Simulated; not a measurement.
## Al₂O₃: 5 runs along one coordinate

System: Al₂O₃ (5 atoms in the cell).
Method: DFT LDA+D3(BJ), scalar-relativistic, plane waves, PAW, PAW set soft_1, no spin polarisation.

The 5 runs differ only in the geometry, by an even scaling of the cell at fixed fractional positions. The structure derives from a Materials Project entry.

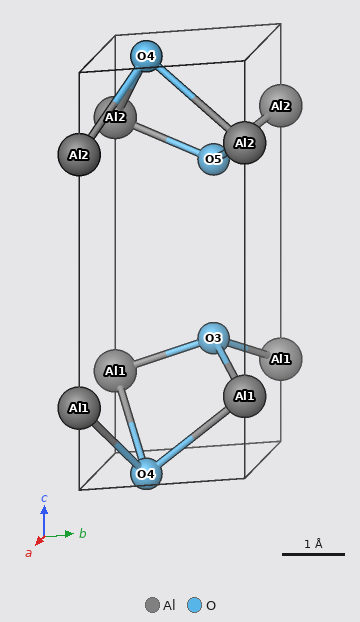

Figure 1. The structure of run 3 (ball-and-stick view of the cell of the calculation, seen slightly off an axis; atoms are numbered from 1 in the order of the input).

### Input of run 3
```yaml
crystal:
  lattice:
    - [2.8217274771, 0.0, 0.0]
    - [-1.4108637386, 2.4436876777, 0.0]
    - [0.0, 0.0, 6.9395197271]
  atoms:
    - { symbol: Al, position: [0.0, 0.0, 0.1965477898] }
    - { symbol: Al, position: [0.0, 0.0, 0.8034522102] }
    - { symbol: O, position: [0.3333333333, 0.6666666667, 0.2859604197] }
    - { symbol: O, position: [0.6666666667, 0.3333333333, 0.0] }
    - { symbol: O, position: [0.3333333333, 0.6666666667, 0.7140395803] }
basis:
  ecutwfc: 520.0
kpoints:
  mp_grid: { grid: [9, 9, 4] }
hamiltonian:
  xc: lda
  pseudopotentials: { kind: paw, paw: { folder: soft_1 } }
  dispersion: d3bj
scf:
  occupations: { method: gaussian, width: 0.05 }
output:
  forces: true
  stress: true
  eigenvalues: true
```

Command:
```bash
dft run input.yaml --threads 1 --pin off --max-ram 2048MiB --backend cpu --events-out ev --progress --plain --runs-dir out
```

Lattice vectors (Å) and fractional positions of run 3:
```
   2.821727    0.000000    0.000000
  -1.410864    2.443688    0.000000
   0.000000    0.000000    6.939520
Al  0.000000  0.000000  0.196548
Al  0.000000  0.000000  0.803452
O   0.333333  0.666667  0.285960
O   0.666667  0.333333  0.000000
O   0.333333  0.666667  0.714040
```

Run 2 differs from it as follows:
```diff
-    - [2.8217274771, 0.0, 0.0]
-    - [-1.4108637386, 2.4436876777, 0.0]
-    - [0.0, 0.0, 6.9395197271]
+    - [2.7964214719, 0.0, 0.0]
+    - [-1.398210736, 2.4217720343, 0.0]
+    - [0.0, 0.0, 6.8772842619]
```

### Results, with one run withheld

```tsv
run	volume per atom (Å³)	free energy per atom, from the lowest run given (meV)	pressure (GPa)	gap on the mesh (eV)
1	8.805	70.78	26.71	5.80
2	9.315	?	?	?
3	9.570	0.00	4.39	5.00
4	10.081	3.82	−6.32	4.53
5	10.336	17.45	−10.71	4.30
```

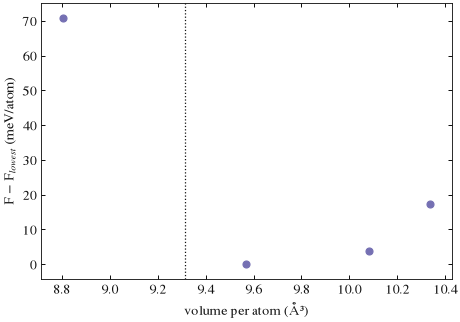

Figure 2. Free energy per atom of the runs given; the dotted line marks run 2.

Estimate the energy of run 2 from the others.

A quadratic polynomial in V^(−2/3) (the Birch–Murnaghan form), fitted to the 4 runs given, misses them by at most 0.01 meV per atom. With x = V^(−2/3) − 0.22035 Å⁻², it reads F = −1.981 + 867.71 x + 3.0113e+05 x² (meV per atom). At run 2 it gives 12.03 meV per atom, and the run itself gives 12.05. The slope of the fit gives a pressure −dF/dV of 10.87 GPa there, and the run prints 10.88 GPa. The fit has its minimum at 9.763 Å³ per atom, where V d²F/dV² gives 210 GPa. Cell shape and fractional positions are held, so this is the stiffness under even scaling; the relaxed bulk modulus wasn't computed and can be far lower in a crystal of layers, chains or molecules like this one. The gap on the mesh goes, without turning, from 5.80 eV in run 1 to 4.30 eV in run 5; run 2 has 5.26 eV. These are gaps of this functional on this mesh, which can miss the band edges; they aren't the measured gap.

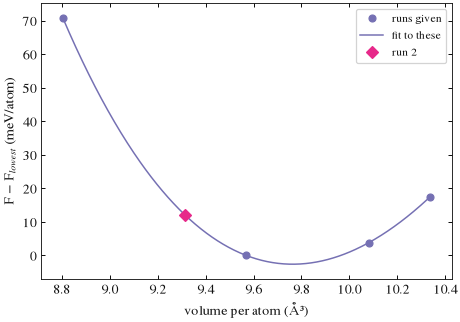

Figure 3. The fit and the withheld run.

### Output, shortened to warnings, some set-up lines, iterations and results (run 2)
```
Warning: [file] the record states the generating functional pbe (its physics header spells it `PBE`), which answers neither for hamiltonian.xc's functional nor for the lda family's — results may be inconsistent (PPs are generated against a specific XC)
Warning: [file] the record states the generating functional pbe (its physics header spells it `PBE`), which answers neither for hamiltonian.xc's functional nor for the lda family's — results may be inconsistent (PPs are generated against a specific XC)
Warning: the engine holds no damping parameters fitted to this dispersion correction and functional, so the run takes those fitted to pbe (hamiltonian.dispersion, under Limitations)
Basis set: ecut = 520 eV, 1249 PW (Γ)
Symmetry: 12 space group operations
k-points: 36 of 324 (time reversal used)
Initial density: superposition of atomic densities (chi_scale 0.1, normalization cell, long waves kept (reshape's long-wave potential 0.12 eV rms))
[...]
SCF iter   1: F=—  HF=-2702.027560 eV  |F-HF|=—  |Δ(HF+E_count)|=         —  Δρ=1.30e-1  dr2=7.39e0  ethr=3.10e-3  ⟨swp⟩=6.4  Hψ=3692  notcnv=0
SCF iter   2: F=—  HF=-2699.642147 eV  |F-HF|=—  |Δ(HF+E_count)|=    2.39e0  Δρ=3.41e-2  dr2=3.16e-1  ethr=3.10e-3  ⟨swp⟩=3.0  Hψ=1596  notcnv=0  defer=36
SCF iter   3: F=—  HF=-2699.537221 eV  |F-HF|=—  |Δ(HF+E_count)|=   1.05e-1  Δρ=1.24e-2  dr2=4.13e-2  ethr=1.32e-3  ⟨swp⟩=2.1  Hψ=800  notcnv=0  defer=36
SCF iter   4: F=—  HF=-2699.524869 eV  |F-HF|=—  |Δ(HF+E_count)|=   1.24e-2  Δρ=8.58e-4  dr2=4.92e-4  ethr=1.72e-4  ⟨swp⟩=2.9  Hψ=1047  notcnv=0  defer=36
SCF iter   5: F=—  HF=-2699.524736 eV  |F-HF|=—  |Δ(HF+E_count)|=   1.33e-4  Δρ=3.73e-4  dr2=3.97e-5  ethr=2.05e-6  ⟨swp⟩=2.1  Hψ=933  notcnv=0
SCF iter   6: F=—  HF=-2699.524727 eV  |F-HF|=—  |Δ(HF+E_count)|=   9.07e-6  Δρ=1.12e-4  dr2=2.36e-6  ethr=1.66e-7  ⟨swp⟩=2.0  Hψ=906  notcnv=0
SCF iter   7: F=-2699.524726 eV  HF=-2699.524726 eV  |F-HF|=3.53e-9  |Δ(HF+E_count)|=   4.30e-7  Δρ=1.88e-5  dr2=4.58e-8  ethr=4.17e-10  ⟨swp⟩=5.1  Hψ=3460  notcnv=0
SCF 1 converged in 7 iterations: F = -2699.524726 eV  dr2 = 4.58e-8
SCF converged after 7 iterations
Free energy (F): -2699.524726 eV
Harris-Foulkes:  -2699.524726 eV  (|F-HF|=3.53e-9)
Internal energy: -2699.524726 eV  (E = F + TS)
E sigma→0 (E₀):  -2699.524726 eV
Fermi energy:    8.778344 eV
--- Per-component energies (eV) ---
  E_band       = -13.152690
  E_kinetic    = 571.232611
  E_local      = -1261.723001  (includes V_loc(G=0)·N_el)
  E_nonlocal   = 186.200261
  E_hartree    = 487.700212
  E_xc         = -292.460597
  E_vxc        = -338.792963  (∫ρ·V_xc dr)
  E_paw        = -1349.637564  (= ΣΔE_a)
  E_vpaw       = -145.469384  (= ΣTr[D̂ρ^β])
  E_aug_tail   = 0.000678  (compensation charges beyond the density's cutoff)
  E_ewald      = -1040.154919
  E_disp       = -1.084606  (pairwise vdW)
  E_core_change = 0.402198  (= ΣΔE_core)
  E_smearing   = -0.000000  (= −TS)
  E_closure    = 0.000000  (closes the sum)
  Σ components = -2699.524726   (vs F -2699.524726, Δ=0.00e0)
--- Forces (eV/Å), atoms counted from 1 ---
  atom   1  Al     0.00000000     0.00000000    -0.99209264
  atom   2  Al     0.00000000     0.00000000     0.99209264
  atom   3  O     -0.00000000    -0.00000000     1.36429785
  atom   4  O      0.00000000     0.00000000     0.00000000
  atom   5  O     -0.00000000    -0.00000000    -1.36429785
  max |Σ_I F_I| component: 3.89e-16 eV/Å
--- Stress (GPa, compression-positive) ---
       12.098726       0.000000       0.000000
        0.000000      12.098726      -0.000000
        0.000000      -0.000000       8.450155
  P = ⅓ Tr σ = 10.8825 GPa (108.825 kbar)
```

Notes on the run: the PAW datasets were made with another functional; the dispersion correction has no parameters fitted for this combination and takes those fitted for PBE.

Timing: 5 timed runs behind this (LDA+D3(BJ) single point; inputs of 5 atoms) needed 7.1 to 7.6 s of wall time each (median 7.2 s), on one thread of Arm Neoverse N1. The hosts were shared, and the program was a development build.
